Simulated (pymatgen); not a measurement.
# EuRu₄Sb₁₂: powder lines when the lattice is scaled

EuRu₄Sb₁₂ (space group Im3̄, No. 204), a = 9.341 Å (computed by DFT). Kinematic patterns for Co Kα₁ radiation (1.7890 Å), computed for this cell and for copies with all axes scaled by +1.0 % and +2.0 %.

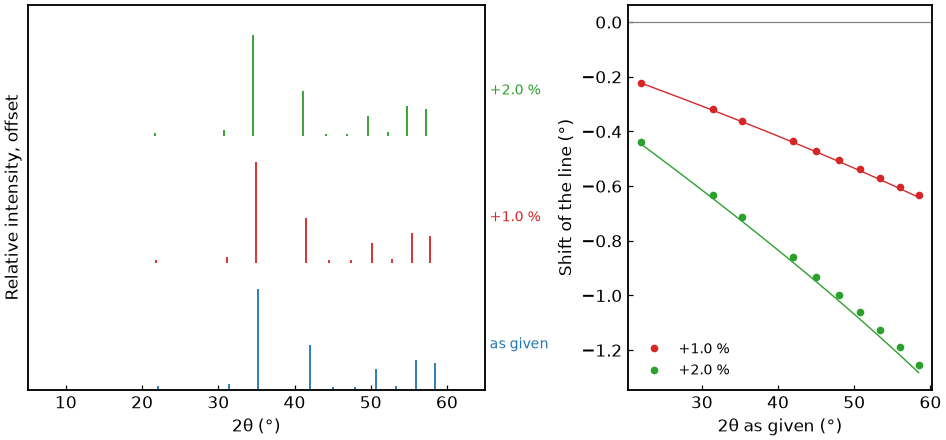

When every axis grows by 2.0 %, (200) at 22.08° moves by −0.44° and (431) at 58.45° by −1.25°. Differentiating Bragg's law gives Δ(2θ) = −2 tan θ · Δd/d (the curves on the right), so the same strain shifts lines at high angles most. That's why lattice constants are best taken from them. Whether EuRu₄Sb₁₂ takes this structure at room conditions isn't tested here.

Measured cost of the runs behind these results (pymatgen, X-ray powder pattern, EuSb12Ru4): 3 runs, 1.5 to 1.6 s each, on 1 thread of Arm Neoverse V1, shared host.
